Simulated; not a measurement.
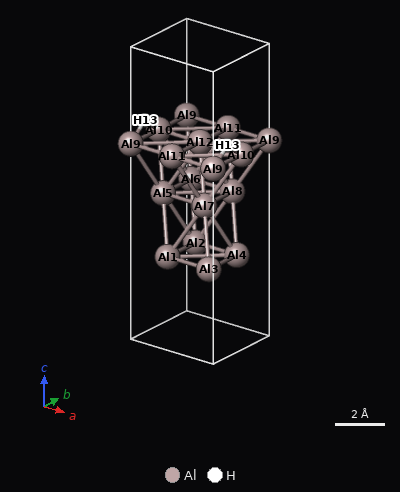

Fig. 1: The structure as given in the input (ball-and-stick view of the cell of the calculation, with the vacuum cut short, seen slightly off an axis; atoms are numbered from 1 in the order of the input). An atom can appear more than once, as a periodic image.

**Geometry relaxation of Al₁₂H (part 1 of 2)**

The run: geometry relaxation of Al₁₂H (slab, 13 atoms in the cell). Method and program: DFT PBE, scalar-relativistic, plane waves, PAW, no spin polarisation.

The structure derives from an entry of the Crystallography Open Database. The input holds or restrains some coordinates. Forces given for the steps count only the free coordinates. Figures and captions count atoms from 1; the log counts them from 0 in places.

### Input
```yaml
crystal:
  lattice:
    - [5.7143028096, 0.0, 0.0]
    - [-2.8571514048, 4.948731398, 0.0]
    - [0.0, 0.0, 20.1016424764]
  atoms:
    - { symbol: Al, position: [0.3333333333, 0.1666666667, 0.1989887147] }
    - { symbol: Al, position: [0.3333333333, 0.6666666667, 0.1989887147] }
    - { symbol: Al, position: [0.8333333333, 0.1666666667, 0.1989887147] }
    - { symbol: Al, position: [0.8333333333, 0.6666666667, 0.1989887147] }
    - { symbol: Al, position: [0.1666666667, 0.3333333333, 0.3134533099] }
    - { symbol: Al, position: [0.1666666667, 0.8333333333, 0.3134533099] }
    - { symbol: Al, position: [0.6666666667, 0.3333333333, 0.3134533099] }
    - { symbol: Al, position: [0.6666666667, 0.8333333333, 0.3134533099] }
    - { symbol: Al, position: [0.0, 0.0, 0.4279074452] }
    - { symbol: Al, position: [0.0, 0.5, 0.4279074452] }
    - { symbol: Al, position: [0.5, 0.0, 0.4279074452] }
    - { symbol: Al, position: [0.5, 0.5, 0.4279074452] }
    - { symbol: H, position: [0.0, 0.25, 0.462103246] }
basis:
  ecutwfc: 420
kpoints:
  mp_grid: { grid: [6, 6, 1] }
hamiltonian:
  xc: pbe
scf:
  occupations: { method: gaussian, width: 0.1 }
output:
  forces: true
  eigenvalues: true
  write_density: true
  write_potential: true
  elf: true
  volumetric_format: npy
relax:
  adjacent_minimum: "off"
  f_tol: 0.025
  max_steps: 16
  constraints:
    - { sites: [0, 1, 2, 3, 4, 5, 6, 7, 8, 9, 10, 11] }
    - { sites: [12], fix: xy }
efield:
  axis: 3
  dipole_correction: true
  ramp_width: 0.04
```

Machine: 4 threads of Arm Neoverse V1, 24 GiB of memory available, shared host.

Command:
```bash
dft run input.yaml --threads 4 --pin off --max-ram 12288MiB --backend cpu --events-out ev --progress --plain --runs-dir out
```

### What the program printed
```
Engine: dft, aarch64-unknown-linux-gnu
Pseudopotentials: kind: paw
Pseudopotential: Al, paw, valence charge 3, recommended cutoff 420 eV (normal), Al.paw
Pseudopotential: H, paw, valence charge 1, recommended cutoff 420 eV (normal), H.paw
Functional definition: PBE
  parameter kappa = 0.804
  parameter beta = 0.06672455060314922
  exchange = pbe_x(kappa = kappa, mu = beta*pi^2/3)
  correlation = pbe_c(beta = beta)
Crystal: 13 atoms, lattice volume = 568.445 Å³
Basis set: ecut = 420 eV, 11155 PW (Γ), exchange–correlation on 80×80×270 points (8 copies of the dense FFT grid, shifted against one another)
Bands: 32, of which v1, the nominal top of the filled ones, is band 19 counted from 1 (18 counted from 0)
Symmetry: 2 space group operations
Space group: Cm (ITA 8), of the structure as read, at distance tolerance 8.3e-5 Å
k-points: 13 of 36 (time reversal used)
Non-local potential: Al, projectors of the file, l = 0: 2, l = 1: 2, l = 2: 1
Non-local potential: H, projectors of the file, l = 0: 2, l = 1: 1
PAW form: soft (Blöchl's): semilocal exchange-correlation on the pseudo side does not see the compensation charge
PAW one-centre angular grid: Al, 110 points (default); XC on 64 Gauss nodes
PAW one-centre angular grid: H, 110 points (default); XC on 64 Gauss nodes
Initial density: superposition of atomic densities (neutral atoms: chi_scale 0, normalization atom), corrected by the library's trained network
Initial wavefunctions: pseudopotential atomic-orbital guess
Functional: x = pbe(κ = 0.804, μ = 0.2195149727645171), c = pbe(β = 0.06672455060314922)
SCF iter   1: F=—  HF=-6462.339915 eV  |F-HF|=—  |Δ(HF+E_count)|=         —  Δρ=2.20e-3  dr2=3.60e-1  ethr=1.77e-3  p=0.012 e·Å  D=3.94e-3 V/Å  ΔV_dip=-0.08 eV  dr2_dipole=6.80e-2  V_vac-E_F(+/−)=3.95/4.03 eV  ⟨swp⟩=14.4  Hψ=3000  notcnv=0
efield: sawtooth ramp at fractional position 0.8105 (placed from the atoms, in the widest stretch of the axis that holds none; the zero of the levels goes with the place), width 0.0400; the density the first Hamiltonian is built on has a dipole p = 0.012 e·Å; the dipole correction subtracts the counter field D = 3.94e-3 V/Å, which shifts the + side's vacuum level by -0.08 eV against the − side's; the planar-averaged density in the ramp window peaks in size at 2.0e-5 e/Å³
preconditioner: auto → LDOS  [metal: Δε(μ)=0.112 eV  Ē_g=6.508 eV  σ=0.100 eV  W_gap=0.48  n_scr=52 (ndim 8)  ℏωp=9.5 eV  f_vac=0.517  D(μ)=4.94/eV (n_scr^D=8)  β→1.0]
SCF iter   2: F=—  HF=-6462.307293 eV  |F-HF|=—  |Δ(HF+E_count)|=   3.26e-2  Δρ=8.27e-4  dr2=9.83e-3  ethr=9.73e-4  p=0.019 e·Å  D=6.03e-3 V/Å  ΔV_dip=-0.12 eV  dr2_dipole=1.72e-4  V_vac-E_F(+/−)=3.75/3.87 eV  ⟨swp⟩=2.2  Hψ=557  notcnv=0  defer=52
SCF iter   3: F=—  HF=-6462.308261 eV  |F-HF|=—  |Δ(HF+E_count)|=   9.69e-4  Δρ=3.63e-4  dr2=6.57e-3  ethr=2.66e-5  p=0.016 e·Å  D=5.08e-3 V/Å  ΔV_dip=-0.10 eV  dr2_dipole=1.03e-3  V_vac-E_F(+/−)=3.76/3.86 eV  ⟨swp⟩=2.1  Hψ=593  notcnv=0  defer=52
SCF iter   4: F=—  HF=-6462.307703 eV  |F-HF|=—  |Δ(HF+E_count)|=   5.59e-4  Δρ=1.20e-4  dr2=5.01e-4  ethr=1.78e-5  p=0.016 e·Å  D=5.19e-3 V/Å  ΔV_dip=-0.10 eV  dr2_dipole=7.21e-5  V_vac-E_F(+/−)=3.75/3.85 eV  ⟨swp⟩=2.0  Hψ=543  notcnv=0  defer=38
SCF iter   5: F=—  HF=-6462.307682 eV  |F-HF|=—  |Δ(HF+E_count)|=   2.06e-5  Δρ=3.18e-5  dr2=4.73e-5  ethr=1.35e-6  p=0.016 e·Å  D=5.10e-3 V/Å  ΔV_dip=-0.10 eV  dr2_dipole=1.37e-5  V_vac-E_F(+/−)=3.74/3.85 eV  ⟨swp⟩=2.1  Hψ=556  notcnv=0  defer=38
SCF iter   6: F=-6462.307687 eV  HF=-6462.307687 eV  |F-HF|=1.82e-7  |Δ(HF+E_count)|=   5.24e-6  Δρ=8.50e-6  dr2=1.41e-6  ethr=4.22e-8  p=0.016 e·Å  D=5.02e-3 V/Å  ΔV_dip=-0.10 eV  dr2_dipole=2.25e-7  V_vac-E_F(+/−)=3.74/3.85 eV  ⟨swp⟩=26.8  Hψ=4572  notcnv=0
SCF 1 converged in 6 iterations: F = -6462.307687 eV  dr2 = 1.41e-6
  greatest PAW one-centre occupation: 0.472 electrons in one spin orbital (limit 2), on the Al atom at site 10 (counted from 0), in its partial waves of l = 0
relax step   1: F+E_penalty+E_count = -6462.30768726 eV  Δ(F+E_penalty+E_count) = +0.000e0 eV  max|allowed force component| = 1.699e0 eV/Å  Δτ_max = 0.0000 Å  (6 SCF iters, dr2 threshold 1.56e-5 eV, accepted)
Initial density: handed on by an earlier stage of this run
Initial wavefunctions: those handed on with the density
iter 1 solved again at ethr=2.16e-4 eV; its pass at ethr=3.10e-3 eV (dr2=7.98e-2 eV) is discarded
SCF iter   1: F=—  HF=-6462.587122 eV  |F-HF|=—  |Δ(HF+E_count)|=         —  Δρ=4.34e-3  dr2=7.78e-2  ethr=2.16e-4  p=0.016 e·Å  D=5.02e-3 V/Å  ΔV_dip=-0.10 eV  dr2_dipole=1.52e-5  V_vac-E_F(+/−)=3.78/3.88 eV  ⟨swp⟩=1.1  Hψ=1499  notcnv=0  defer=68
efield: sawtooth ramp at fractional position 0.8105 (handed on by an earlier solve), width 0.0400; the density the first Hamiltonian is built on has a dipole p = 0.016 e·Å; the dipole correction subtracts the counter field D = 5.02e-3 V/Å, which shifts the + side's vacuum level by -0.10 eV against the − side's; the planar-averaged density in the ramp window peaks in size at 2.4e-7 e/Å³
preconditioner: auto → LDOS  [metal: Δε(μ)=0.039 eV  Ē_g=6.431 eV  σ=0.100 eV  W_gap=0.21  n_scr=52 (ndim 8)  ℏωp=9.5 eV  f_vac=0.522  D(μ)=4.64/eV (n_scr^D=6)  β→1.0]
SCF iter   2: F=—  HF=-6462.570457 eV  |F-HF|=—  |Δ(HF+E_count)|=   1.67e-2  Δρ=9.15e-4  dr2=1.19e-2  ethr=2.10e-4  p=0.011 e·Å  D=3.55e-3 V/Å  ΔV_dip=-0.07 eV  dr2_dipole=5.73e-4  V_vac-E_F(+/−)=3.83/3.90 eV  ⟨swp⟩=2.0  Hψ=591  notcnv=0  defer=68
SCF iter   3: F=—  HF=-6462.568485 eV  |F-HF|=—  |Δ(HF+E_count)|=   1.97e-3  Δρ=3.46e-4  dr2=2.19e-3  ethr=3.21e-5  p=0.014 e·Å  D=4.45e-3 V/Å  ΔV_dip=-0.09 eV  dr2_dipole=5.93e-4  V_vac-E_F(+/−)=3.81/3.90 eV  ⟨swp⟩=2.0  Hψ=591  notcnv=0  defer=68
SCF iter   4: F=—  HF=-6462.568271 eV  |F-HF|=—  |Δ(HF+E_count)|=   2.14e-4  Δρ=1.38e-4  dr2=2.68e-4  ethr=5.91e-6  p=0.011 e·Å  D=3.64e-3 V/Å  ΔV_dip=-0.07 eV  dr2_dipole=8.56e-7  V_vac-E_F(+/−)=3.82/3.90 eV  ⟨swp⟩=2.2  Hψ=618  notcnv=0  defer=68
SCF iter   5: F=-6462.568207 eV  HF=-6462.568227 eV  |F-HF|=1.96e-5  |Δ(HF+E_count)|=   4.43e-5  Δρ=5.63e-5  dr2=3.73e-5  ethr=2.70e-7  p=0.011 e·Å  D=3.59e-3 V/Å  ΔV_dip=-0.07 eV  dr2_dipole=5.61e-8  V_vac-E_F(+/−)=3.82/3.90 eV  ⟨swp⟩=24.2  Hψ=4849  notcnv=0
SCF 2 converged in 5 iterations: F = -6462.568207 eV  dr2 = 3.73e-5
relax step   2: F+E_penalty+E_count = -6462.56820708 eV  Δ(F+E_penalty+E_count) = -2.605e-1 eV  max|allowed force component| = 1.004e0 eV/Å  Δτ_max = 0.1907 Å  (5 SCF iters, dr2 threshold 1.00e-4 eV, accepted)
SCF iter   1: F=—  HF=-6462.703213 eV  |F-HF|=—  |Δ(HF+E_count)|=         —  Δρ=3.87e-3  dr2=6.93e-2  ethr=2.20e-3  p=0.011 e·Å  D=3.59e-3 V/Å  ΔV_dip=-0.07 eV  dr2_dipole=1.51e-6  V_vac-E_F(+/−)=3.85/3.92 eV  ⟨swp⟩=2.4  Hψ=978  notcnv=0  defer=66
efield: sawtooth ramp at fractional position 0.8105 (handed on by an earlier solve), width 0.0400; the density the first Hamiltonian is built on has a dipole p = 0.011 e·Å; the dipole correction subtracts the counter field D = 3.59e-3 V/Å, which shifts the + side's vacuum level by -0.07 eV against the − side's; the planar-averaged density in the ramp window peaks in size at 4.6e-7 e/Å³
preconditioner: auto → LDOS  [metal: Δε(μ)=0.083 eV  Ē_g=6.405 eV  σ=0.100 eV  W_gap=0.42  n_scr=52 (ndim 8)  ℏωp=9.5 eV  f_vac=0.520  D(μ)=3.73/eV (n_scr^D=6)  β→1.0]
SCF iter   2: F=—  HF=-6462.688717 eV  |F-HF|=—  |Δ(HF+E_count)|=   1.45e-2  Δρ=7.73e-4  dr2=1.21e-2  ethr=1.87e-4  p=-0.001 e·Å  D=-3.28e-4 V/Å  ΔV_dip=0.01 eV  dr2_dipole=1.09e-3  V_vac-E_F(+/−)=3.96/3.95 eV  ⟨swp⟩=2.1  Hψ=758  notcnv=0  defer=68
SCF iter   3: F=—  HF=-6462.686987 eV  |F-HF|=—  |Δ(HF+E_count)|=   1.73e-3  Δρ=2.65e-4  dr2=1.30e-3  ethr=3.28e-5  p=0.002 e·Å  D=7.22e-4 V/Å  ΔV_dip=-0.01 eV  dr2_dipole=3.32e-8  V_vac-E_F(+/−)=3.93/3.95 eV  ⟨swp⟩=2.0  Hψ=591  notcnv=0  defer=68
SCF iter   4: F=—  HF=-6462.686808 eV  |F-HF|=—  |Δ(HF+E_count)|=   1.79e-4  Δρ=7.60e-5  dr2=1.76e-4  ethr=3.53e-6  p=0.001 e·Å  D=1.91e-4 V/Å  ΔV_dip=-0.00 eV  dr2_dipole=1.54e-5  V_vac-E_F(+/−)=3.94/3.94 eV  ⟨swp⟩=2.2  Hψ=630  notcnv=0  defer=68
SCF iter   5: F=-6462.686787 eV  HF=-6462.686802 eV  |F-HF|=1.47e-5  |Δ(HF+E_count)|=   6.66e-6  Δρ=2.86e-5  dr2=2.04e-5  ethr=1.70e-7  p=0.001 e·Å  D=2.65e-4 V/Å  ΔV_dip=-0.01 eV  dr2_dipole=2.45e-6  V_vac-E_F(+/−)=3.94/3.95 eV  ⟨swp⟩=25.2  Hψ=4822  notcnv=0
SCF 3 converged in 5 iterations: F = -6462.686787 eV  dr2 = 2.04e-5
relax step   3: F+E_penalty+E_count = -6462.68678704 eV  Δ(F+E_penalty+E_count) = -1.186e-1 eV  max|allowed force component| = 2.156e-1 eV/Å  Δτ_max = 0.1950 Å  (5 SCF iters, dr2 threshold 6.30e-5 eV, accepted)
SCF iter   1: F=—  HF=-6462.694117 eV  |F-HF|=—  |Δ(HF+E_count)|=         —  Δρ=1.15e-3  dr2=6.33e-3  ethr=2.03e-4  p=0.001 e·Å  D=2.65e-4 V/Å  ΔV_dip=-0.01 eV  dr2_dipole=2.84e-5  V_vac-E_F(+/−)=3.94/3.95 eV  ⟨swp⟩=2.0  Hψ=955  notcnv=0  defer=58
efield: sawtooth ramp at fractional position 0.8105 (handed on by an earlier solve), width 0.0400; the density the first Hamiltonian is built on has a dipole p = 0.001 e·Å; the dipole correction subtracts the counter field D = 2.65e-4 V/Å, which shifts the + side's vacuum level by -0.01 eV against the − side's; the planar-averaged density in the ramp window peaks in size at 6.3e-7 e/Å³
preconditioner: auto → LDOS  [metal: Δε(μ)=0.080 eV  Ē_g=6.399 eV  σ=0.100 eV  W_gap=0.40  n_scr=52 (ndim 8)  ℏωp=9.5 eV  f_vac=0.519  D(μ)=3.48/eV (n_scr^D=6)  β→1.0]
SCF iter   2: F=—  HF=-6462.692675 eV  |F-HF|=—  |Δ(HF+E_count)|=   1.44e-3  Δρ=2.18e-4  dr2=7.86e-4  ethr=1.71e-5  p=-0.006 e·Å  D=-1.92e-3 V/Å  ΔV_dip=0.04 eV  dr2_dipole=1.80e-5  V_vac-E_F(+/−)=3.99/3.95 eV  ⟨swp⟩=2.2  Hψ=775  notcnv=0  defer=57
SCF iter   3: F=—  HF=-6462.692648 eV  |F-HF|=—  |Δ(HF+E_count)|=   2.63e-5  Δρ=8.67e-5  dr2=1.98e-4  ethr=2.12e-6  p=-0.004 e·Å  D=-1.26e-3 V/Å  ΔV_dip=0.03 eV  dr2_dipole=8.34e-6  V_vac-E_F(+/−)=3.98/3.95 eV  ⟨swp⟩=2.0  Hψ=597  notcnv=0  defer=57
SCF iter   4: F=—  HF=-6462.692624 eV  |F-HF|=—  |Δ(HF+E_count)|=   2.43e-5  Δρ=2.39e-5  dr2=9.85e-6  ethr=5.36e-7  p=-0.004 e·Å  D=-1.38e-3 V/Å  ΔV_dip=0.03 eV  dr2_dipole=1.25e-6  V_vac-E_F(+/−)=3.98/3.95 eV  ⟨swp⟩=2.2  Hψ=564  notcnv=0  defer=57
SCF iter   5: F=-6462.692625 eV  HF=-6462.692625 eV  |F-HF|=1.31e-7  |Δ(HF+E_count)|=   7.81e-7  Δρ=8.16e-6  dr2=8.68e-7  ethr=7.85e-9  p=-0.004 e·Å  D=-1.39e-3 V/Å  ΔV_dip=0.03 eV  dr2_dipole=5.96e-8  V_vac-E_F(+/−)=3.98/3.95 eV  ⟨swp⟩=23.2  Hψ=4151  notcnv=0
SCF 4 converged in 5 iterations: F = -6462.692625 eV  dr2 = 8.68e-7
relax step   4: F+E_penalty+E_count = -6462.69262501 eV  Δ(F+E_penalty+E_count) = -5.838e-3 eV  max|allowed force component| = 3.235e-2 eV/Å  Δτ_max = 0.0642 Å  (5 SCF iters, dr2 threshold 2.90e-6 eV, accepted)
SCF iter   1: F=—  HF=-6462.692735 eV  |F-HF|=—  |Δ(HF+E_count)|=         —  Δρ=1.52e-4  dr2=1.08e-4  ethr=3.26e-6  p=-0.004 e·Å  D=-1.39e-3 V/Å  ΔV_dip=0.03 eV  dr2_dipole=1.64e-6  V_vac-E_F(+/−)=3.98/3.95 eV  ⟨swp⟩=2.0  Hψ=851  notcnv=0
efield: sawtooth ramp at fractional position 0.8105 (handed on by an earlier solve), width 0.0400; the density the first Hamiltonian is built on has a dipole p = -0.004 e·Å; the dipole correction subtracts the counter field D = -1.39e-3 V/Å, which shifts the + side's vacuum level by +0.03 eV against the − side's; the planar-averaged density in the ramp window peaks in size at 7.8e-7 e/Å³
preconditioner: auto → LDOS  [metal: Δε(μ)=0.081 eV  Ē_g=6.403 eV  σ=0.100 eV  W_gap=0.41  n_scr=52 (ndim 8)  ℏωp=9.5 eV  f_vac=0.519  D(μ)=3.53/eV (n_scr^D=6)  β→1.0]
SCF iter   2: F=—  HF=-6462.692708 eV  |F-HF|=—  |Δ(HF+E_count)|=   2.65e-5  Δρ=3.01e-5  dr2=1.31e-5  ethr=2.92e-7  p=-0.003 e·Å  D=-1.09e-3 V/Å  ΔV_dip=0.02 eV  dr2_dipole=1.36e-7  V_vac-E_F(+/−)=3.97/3.95 eV  ⟨swp⟩=2.1  Hψ=753  notcnv=0
SCF iter   3: F=—  HF=-6462.692765 eV  |F-HF|=—  |Δ(HF+E_count)|=   5.67e-5  Δρ=1.12e-5  dr2=2.43e-6  ethr=3.55e-8  p=-0.004 e·Å  D=-1.18e-3 V/Å  ΔV_dip=0.02 eV  dr2_dipole=2.18e-7  V_vac-E_F(+/−)=3.98/3.95 eV  ⟨swp⟩=2.0  Hψ=594  notcnv=0
SCF iter   4: F=-6462.692765 eV  HF=-6462.692765 eV  |F-HF|=7.13e-8  |Δ(HF+E_count)|=   8.98e-8  Δρ=2.42e-6  dr2=4.60e-8  ethr=2.70e-10  p=-0.004 e·Å  D=-1.16e-3 V/Å  ΔV_dip=0.02 eV  dr2_dipole=1.32e-9  V_vac-E_F(+/−)=3.98/3.95 eV  ⟨swp⟩=16.9  Hψ=3644  notcnv=0
SCF 5 converged in 4 iterations: F = -6462.692765 eV  dr2 = 4.60e-8
relax step   5: F+E_penalty+E_count = -6462.69276474 eV  Δ(F+E_penalty+E_count) = -1.397e-4 eV  max|allowed force component| = 1.022e-3 eV/Å  Δτ_max = 0.0089 Å  (4 SCF iters, accepted)
```

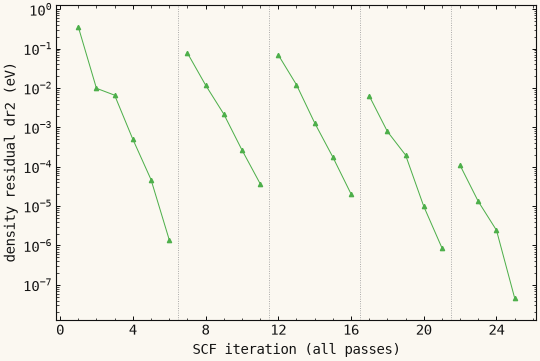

Fig. 2: Convergence of the self-consistent field: density residual dr2 against the SCF iteration. The dotted lines part the SCF passes of the relaxation: geometry steps, rejected trials and re-solves on a re-selected basis. The 5 passes take 4 to 6 iterations each, 25 in all.

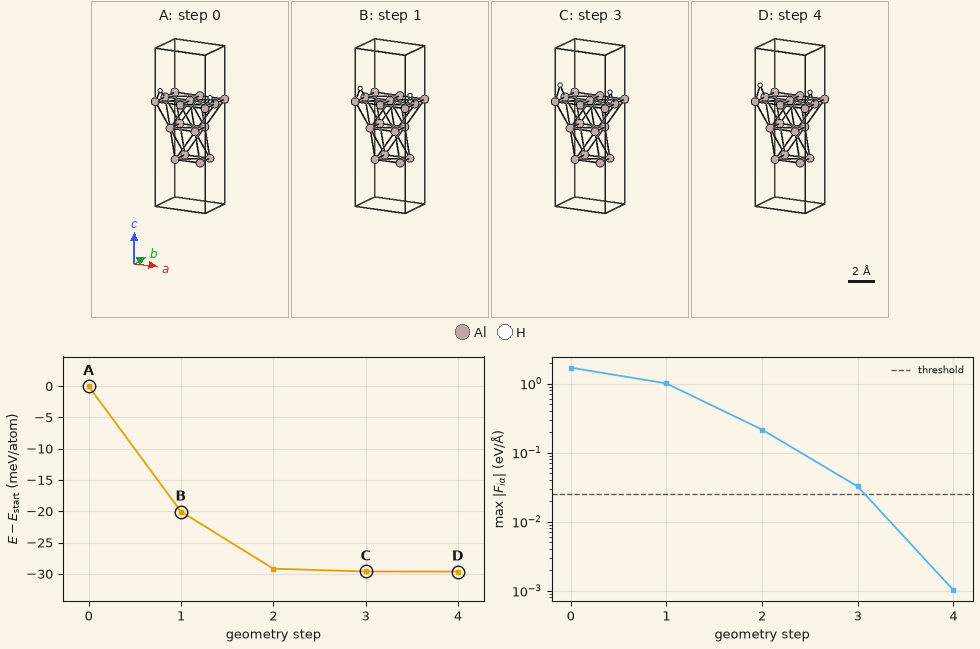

Fig. 3: Frames of the restrained relaxation (ball-and-stick view of the cell of the calculation, with the vacuum cut short, seen slightly off an axis) above the curves, on which the letters mark them (the first geometry is step 0 here and step 1 in the log).

Cost: the PBE relaxation behind this (13 atoms in its input) needed 33 s of wall time on 4 threads of Arm Neoverse V1. The machine was shared, and the program was a development build.
